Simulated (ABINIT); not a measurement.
## Dielectric calculation of PbS (part 1 of 3)

PbS (R3m, 2 atoms in the cell), computed with Kohn-Sham DFT of a periodic cell, PBE, PseudoDojo NC SR PBE v0.4.1 standard, no spin polarisation (ABINIT 10.8.3).

The structure derives from a Materials Project entry.

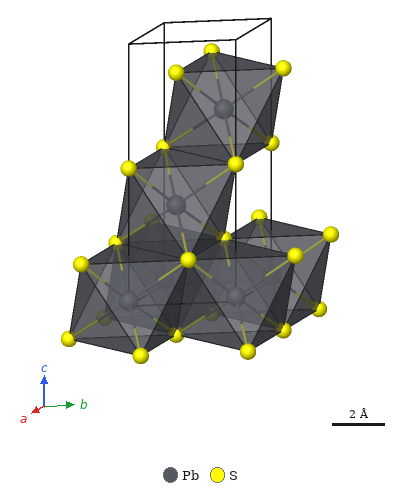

The structure as given in the input (polyhedral view of the cell 3 times as large as that of the calculation, set on its symmetry axes, seen slightly off an axis; polyhedra are completed across the faces of the cell). An atom can appear more than once, as a periodic image.

Input file:
```
# Datasets
ndtset 3

# Pseudopotentials
pp_dirpath "./"
pseudos "Pb.upf, S.upf"

# Structure
acell 7.9877194594 7.9877194594 7.9877194594
rprim
     0.4998112463     0.2885661576     0.8166506541
    -0.4998112463     0.2885661576     0.8166506541
     0.0000000000    -0.5771323152     0.8166506541
ntypat 2
znucl 82 16
natom 2
typat 1 2
xred
   0.9805657800   0.9805657800   0.9805657800
   0.4750355500   0.4750355500   0.4750355500

# Plane-wave basis
ecut 26.0

# k points
ngkpt 6 6 6
nshiftk 1
shiftk 0.0 0.0 0.0

# Exchange and correlation
ixc 11

# Bands and occupations
nband 10
occopt 1

# SCF cycle
nstep 80
diemac 6.0

# Output
prteig 0
prtebands 0
prtwf 0
prtden 0
prtpot 0

# Dataset 1: ground state
kptopt1 1
tolvrs1 1.0e-15
prtwf1 1

# Dataset 2: derivatives of the wave functions by k
iscf2 -3
rfelfd2 2
rfdir2 1 1 1
getwfk2 1
kptopt2 2
nqpt2 1
qpt2 0.0 0.0 0.0
tolwfr2 1.0e-18
prtwf2 1

# Dataset 3: response at q = 0 to electric field
rfelfd3 3
rfdir3 1 1 1
getwfk3 1
getddk3 2
kptopt3 2
nqpt3 1
qpt3 0.0 0.0 0.0
tolvrs3 1.0e-8
```

File mrgddb.in:
```
merged_DDB
PbS
2
runo_DS1_DDB
runo_DS3_DDB
```

File anaddb.abi:
```
ddb_filepath "merged_DDB"
output_file "anaddb.abo"
outdata_prefix "ana"
asr 2
chneut 1
dipdip 1
dieflag 2
enunit 0
```

Launched with:
```bash
mpirun --bind-to none -np 4 abinit run.abi > log 2>&1
mrgddb < mrgddb.in > mrgddb.log 2>&1
anaddb anaddb.abi > anaddb.log 2>&1
```

What the program printed:
```
.Version 10.8.3 of ABINIT
 DATASET    1 : space group R3 m (#160); Bravais hR (rhombohedral)
================================================================================
 Values of the parameters that define the memory need for DATASET  1.
     intxc =       0    ionmov =       0      iscf =       7    lmnmax =       6
     lnmax =       6     mgfft =      40  mpssoang =       3    mqgrid =    3001
     natom =       2  nloc_mem =       1    nspden =       1   nspinor =       1
    nsppol =       1      nsym =       6    n1xccc =    2501    ntypat =       2
    occopt =       1   xclevel =       2
       mpw =        2301          nfft =       64000          nkpt =          32
================================================================================
================================================================================

 DATASET    2 : space group R3 m (#160); Bravais hR (rhombohedral)
================================================================================
 Values of the parameters that define the memory need for DATASET  2 (RF).
     intxc =       0      iscf =      -3    lmnmax =       6     lnmax =       6
     mgfft =      40  mpssoang =       3    mqgrid =    3001     natom =       2
  nloc_mem =       1    nspden =       1   nspinor =       1    nsppol =       1
      nsym =       6    n1xccc =    2501    ntypat =       2    occopt =       1
   xclevel =       2
      nfft =       64000          nkpt =         112
================================================================================
================================================================================

 DATASET    3 : space group R3 m (#160); Bravais hR (rhombohedral)
================================================================================
 Values of the parameters that define the memory need for DATASET  3 (RF).
     intxc =       0      iscf =       7    lmnmax =       6     lnmax =       6
     mgfft =      40  mpssoang =       3    mqgrid =    3001     natom =       2
  nloc_mem =       1    nspden =       1   nspinor =       1    nsppol =       1
      nsym =       6    n1xccc =    2501    ntypat =       2    occopt =       1
   xclevel =       2
      nfft =       64000          nkpt =         112
================================================================================
================================================================================

--------------------------------------------------------------------------------
------------- Echo of variables that govern the present computation ------------
--------------------------------------------------------------------------------
 -outvars: echo values of preprocessed input variables --------
            acell      7.9877194594E+00  7.9877194594E+00  7.9877194594E+00 Bohr
              amu      2.07200000E+02  3.20660000E+01
           diemac      6.00000000E+00
             ecut      2.60000000E+01 Hartree
           getddk1          0
           getddk2          0
           getddk3          2
           getwfk1          0
           getwfk2          1
           getwfk3          1
             iscf1          7
             iscf2         -3
             iscf3          7
                       outvar_i_n : Printing only first  50 k-points.
              ixc          11
           jdtset        1    2    3
                       outvar_i_n : Printing only first  50 k-points.
           kptopt1          1
           kptopt2          2
           kptopt3          2
         kptrlatt        6    0    0      0    6    0      0    0    6
          kptrlen      4.79082242E+01
            natom           2
            nband1         10
            nband2         10
            nband3         10
           ndtset           3
            ngfft          40      40      40
             nkpt1         32
             nkpt2        112
             nkpt3        112
             nqpt1          0
             nqpt2          1
             nqpt3          1
            nstep          80
             nsym           6
           ntypat           2
        optdriver1          0
        optdriver2          1
        optdriver3          1
           prtden           0
        prtebands           0
           prteig           0
            prtwf1          1
            prtwf2          1
            prtwf3          0
           rfelfd1          0
           rfelfd2          2
           rfelfd3          3
            rprim      4.9981124630E-01  2.8856615760E-01  8.1665065410E-01
                      -4.9981124630E-01  2.8856615760E-01  8.1665065410E-01
                       0.0000000000E+00 -5.7713231520E-01  8.1665065410E-01
          spgroup         160
           tolvrs1     1.00000000E-15
           tolvrs2     0.00000000E+00
           tolvrs3     1.00000000E-08
           tolwfr1     0.00000000E+00
           tolwfr2     1.00000000E-18
           tolwfr3     0.00000000E+00
            typat      1  2
                       outvars : Printing only first  50 k-points.
           xangst      3.3729889351E-16  1.6570913799E-16  1.0154492849E+01
                       3.3532456825E-17  1.2489657285E-16  4.9193488025E+00
            xcart      6.3740253131E-16  3.1314488736E-16  1.9189210433E+01
                       6.3367159728E-17  2.3602031674E-16  9.2962219546E+00
             xred      9.8056578000E-01  9.8056578000E-01  9.8056578000E-01
                       4.7503555000E-01  4.7503555000E-01  4.7503555000E-01
            znucl       82.00000   16.00000

================================================================================

 chkinp: Checking input parameters for consistency, jdtset=   1.

 chkinp: Checking input parameters for consistency, jdtset=   2.

 chkinp: Checking input parameters for consistency, jdtset=   3.

================================================================================
== DATASET  1 ==================================================================

--- !DatasetInfo
iteration_state: {dtset: 1, }
dimensions: {natom: 2, nkpt: 32, mband: 10, nsppol: 1, nspinor: 1, nspden: 1, mpw: 2301, }
cutoff_energies: {ecut:  26.0, pawecutdg:  -1.0, }
electrons: {nelect:   2.00000000E+01, charge:   0.00000000E+00, occopt:   1.00000000E+00, tsmear:   1.00000000E-02, }
meta: {optdriver: 0, ionmov: 0, optcell: 0, iscf: 7, paral_kgb: 0, }
...

 Exchange-correlation functional for the present dataset will be:
  GGA: Perdew-Burke-Ernzerhof functional - ixc=11
  J.P.Perdew, K.Burke, M.Ernzerhof, PRL 77, 3865 (1996)

 Real(R)+Recip(G) space primitive vectors, cartesian coordinates (Bohr,Bohr^-1):
 R(1)=  3.9923520  2.3049855  6.5231763  G(1)=  0.1252395  0.0723070  0.0510999
 R(2)= -3.9923520  2.3049855  6.5231763  G(2)= -0.1252395  0.0723070  0.0510999
 R(3)=  0.0000000 -4.6099710  6.5231763  G(3)=  0.0000000 -0.1446141  0.0510999
 Unit cell volume ucvol=  3.6016988E+02 bohr^3
 Angles (23,13,12)=  5.99750259E+01  5.99750259E+01  5.99750259E+01 degrees

 getcut: wavevector=  0.0000  0.0000  0.0000  ngfft=  40  40  40
         ecut(hartree)=     26.000   => boxcut(ratio)=   2.18165

--- Pseudopotential description ------------------------------------------------
- pspini: atom type   1  psp file is ./Pb.upf
  82.00000  14.00000  171031                  znucl, zion, pspdat
12 -101130 2 -1 1678                          pspcod,pspxc,lmax,lloc,mmax
     nproj     2     2     2

- pspini: atom type   2  psp file is ./S.upf
  16.00000   6.00000  171031                  znucl, zion, pspdat
12 -101130 2 -1 1146                          pspcod,pspxc,lmax,lloc,mmax
     nproj     2     2     2

   1.07070427E+03                                ecore*ucvol(ha*bohr**3)
--------------------------------------------------------------------------------

================================================================================

--- !BeginCycle
iteration_state: {dtset: 1, }
solver: {iscf: 7, nstep: 80, nline: 4, wfoptalg: 0, }
tolerances: {tolvrs: 1.00E-15, }
...

     iter   Etot(hartree)      deltaE(h)  residm     vres2
 ETOT  1  -80.612456936201    -8.061E+01 4.225E-01 1.994E+02
 ETOT  2  -81.442584143327    -8.301E-01 3.084E-02 9.533E+01
 ETOT  3  -81.458555748570    -1.597E-02 3.659E-03 3.136E+00
 ETOT  4  -81.458892935963    -3.372E-04 6.038E-04 1.230E+00
 ETOT  5  -81.459171961173    -2.790E-04 3.613E-04 2.128E-01
 ETOT  6  -81.459232612017    -6.065E-05 8.083E-05 1.008E-03
 ETOT  7  -81.459234969017    -2.357E-06 3.305E-05 6.012E-04
 ETOT  8  -81.459235916401    -9.474E-07 1.456E-05 1.898E-05
 ETOT  9  -81.459236220499    -3.041E-07 3.763E-06 9.719E-06
 ETOT 10  -81.459236334580    -1.141E-07 2.679E-06 1.556E-06
 ETOT 11  -81.459236378047    -4.347E-08 7.195E-07 1.035E-06
 ETOT 12  -81.459236395127    -1.708E-08 4.996E-07 3.480E-07
 ETOT 13  -81.459236401919    -6.792E-09 1.356E-07 1.356E-07
 ETOT 14  -81.459236404688    -2.769E-09 9.335E-08 7.352E-08
 ETOT 15  -81.459236405833    -1.144E-09 2.507E-08 1.453E-08
 ETOT 16  -81.459236406313    -4.801E-10 1.809E-08 2.391E-08
 ETOT 17  -81.459236406517    -2.045E-10 4.765E-09 1.239E-08
 ETOT 18  -81.459236406605    -8.744E-11 3.344E-09 4.906E-09
 ETOT 19  -81.459236406642    -3.723E-11 8.899E-10 1.183E-09
 ETOT 20  -81.459236406659    -1.651E-11 6.357E-10 1.444E-09
 ETOT 21  -81.459236406665    -6.111E-12 1.668E-10 5.954E-10
 ETOT 22  -81.459236406668    -3.382E-12 1.217E-10 8.892E-11
 ETOT 23  -81.459236406670    -1.734E-12 3.393E-11 4.271E-10
 ETOT 24  -81.459236406670    -1.421E-14 2.177E-11 1.466E-11
 ETOT 25  -81.459236406670    -4.832E-13 6.486E-12 7.574E-12
 ETOT 26  -81.459236406671    -3.695E-13 4.145E-12 5.983E-12
 ETOT 27  -81.459236406670     4.832E-13 1.238E-12 2.921E-12
 ETOT 28  -81.459236406671    -8.669E-13 7.622E-13 1.058E-12
 ETOT 29  -81.459236406670     9.379E-13 2.423E-13 2.004E-13
 ETOT 30  -81.459236406670     1.847E-13 1.464E-13 1.736E-13
 ETOT 31  -81.459236406671    -9.805E-13 4.659E-14 9.987E-14
 ETOT 32  -81.459236406670     7.958E-13 2.798E-14 7.837E-14
 ETOT 33  -81.459236406671    -7.105E-13 9.274E-15 2.839E-14
 ETOT 34  -81.459236406669     1.336E-12 5.315E-15 1.489E-14
 ETOT 35  -81.459236406671    -1.094E-12 1.808E-15 8.499E-15
 ETOT 36  -81.459236406670     4.690E-13 1.017E-15 5.737E-15
 ETOT 37  -81.459236406671    -9.095E-13 3.562E-16 2.548E-15
 ETOT 38  -81.459236406670     9.095E-13 1.986E-16 1.468E-15
 ETOT 39  -81.459236406670    -5.684E-14 6.992E-17 3.964E-16

 At SCF step   39       vres2   =  3.96E-16 < tolvrs=  1.00E-15 =>converged.

 Cartesian components of stress tensor (hartree/bohr^3)
  sigma(1 1)= -3.00285398E-05  sigma(3 2)=  0.00000000E+00
  sigma(2 2)= -3.00285401E-05  sigma(3 1)=  0.00000000E+00
  sigma(3 3)= -3.03271091E-05  sigma(2 1)=  0.00000000E+00

--- !ResultsGS
iteration_state: {dtset: 1, }
comment   : Summary of ground state results
lattice_vectors:
- [  3.9923520,   2.3049855,   6.5231763, ]
- [ -3.9923520,   2.3049855,   6.5231763, ]
- [  0.0000000,  -4.6099710,   6.5231763, ]
lattice_lengths: [   7.98772,    7.98772,    7.98772, ]
lattice_angles: [ 59.975,  59.975,  59.975, ] # degrees, (23, 13, 12)
lattice_volume:   3.6016988E+02
convergence: {deltae: -5.684E-14, res2:  3.964E-16, residm:  6.992E-17, diffor: null, }
etotal    :  -8.14592364E+01
entropy   :   0.00000000E+00
fermie    :   1.56907199E-01
cartesian_stress_tensor: # hartree/bohr^3
- [ -3.00285398E-05,   0.00000000E+00,   0.00000000E+00, ]
- [  0.00000000E+00,  -3.00285401E-05,   0.00000000E+00, ]
- [  0.00000000E+00,   0.00000000E+00,  -3.03271091E-05, ]
pressure_GPa:   8.8640E-01
xred      :
- [  9.8057E-01,   9.8057E-01,   9.8057E-01, Pb]
- [  4.7504E-01,   4.7504E-01,   4.7504E-01,  S]
cartesian_forces: # hartree/bohr
- [  2.59396267E-21,   6.22765064E-21,  -3.05215718E-04, ]
- [ -2.59396267E-21,  -6.22765064E-21,   3.05215718E-04, ]
force_length_stats: {min:   3.05215718E-04, max:   3.05215718E-04, mean:   3.05215718E-04, }
...

 Integrated electronic density in atomic spheres:
 ------------------------------------------------
 Atom  Sphere_radius  Integrated_density
    1        2.00000         10.05205331
    2        2.00000          3.85806574
================================================================================

 ----iterations are completed or convergence reached----
```

Timing: the ABINIT run behind this (2 atoms in its input) took 4.6 min (wall time) on 4 MPI ranks of Arm Neoverse V2. The host was shared with other jobs.
